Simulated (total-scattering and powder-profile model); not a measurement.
# Distances between atoms in FeAs: the function G(r)

Westerveldite (FeAs), orthorhombic, space group Pnma (No. 62), a = 5.439 Å, b = 3.373 Å and c = 6.028 Å. G(r) = 4πr(ρ(r) − ρ₀) was simulated for X-rays from the atoms' positions and thermal motion, cut at Q = 20 Å⁻¹ as a measurement would be.

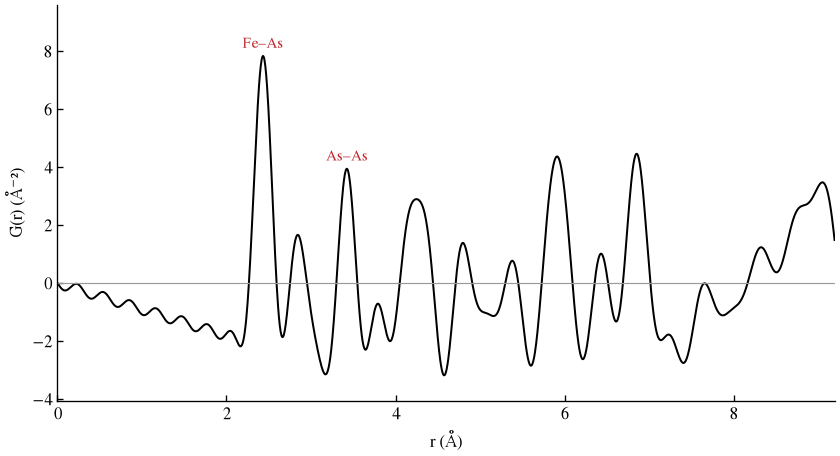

The first peak, at 2.43 Å, comes from Fe–As pairs: in the structure Fe has six As neighbours at 2.34 to 2.57 Å. Next come Fe–Fe pairs at 2.81 to 2.85 Å and As–As pairs at 2.92 Å. Below the first distance there are no pairs, so G(r) falls along −4πρ₀r, here with ρ₀ = 0.072 atoms/Å³; the ripples on that line and between the peaks come from the cut at Q = 20 Å⁻¹.

| pair | distance (Å) | neighbours per first atom |
| --- | --- | --- |
| Fe–As | 2.34 to 2.57 | 6 |
| Fe–Fe | 2.81 to 2.85 | 4 |
| As–As | 2.92 | 2 |
| As–As | 3.37 to 3.50 | 8 |
| Fe–Fe | 3.37 | 2 |
| As–As | 3.80 | 2 |
| Fe–As | 3.82 | 1 |
